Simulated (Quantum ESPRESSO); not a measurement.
# LaRh₂B₂C seen along its three axes

LaRh₂B₂C, tetragonal, space group I4/mmm (No. 139), with a = 3.897 Å and c = 10.343 Å. Cell and atoms were relaxed with PBE in Quantum ESPRESSO.

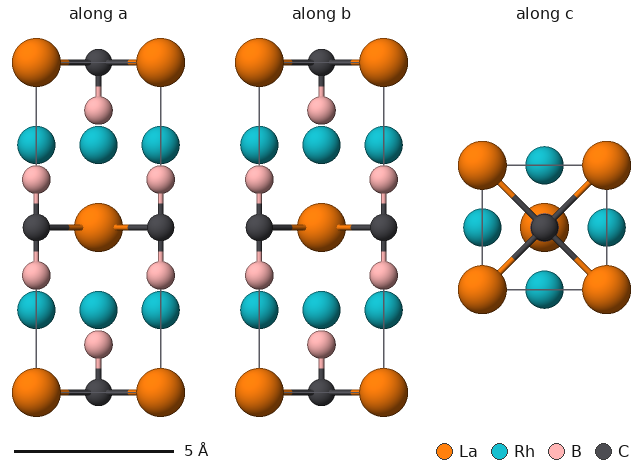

Down c the outline of the cell is a square, 3.90 Å on a side. The other two views show the cell's height c = 10.34 Å.

Atoms that lie behind one another merge in such a view: the 33 balls drawn show at 21 places down a, 21 places down b and 9 places down c.

The run says nothing on whether this crystal structure is the stable one.

Run time: 29 min on 4 MPI ranks of AMD EPYC 7571, shared host (Quantum ESPRESSO's pw.x, cell relaxation, PBE, LaB2Rh2C, 6 atoms, k-mesh 10×10×10, cutoff 612.3 eV).

[This study's Quantum ESPRESSO runs used version 7.5.]
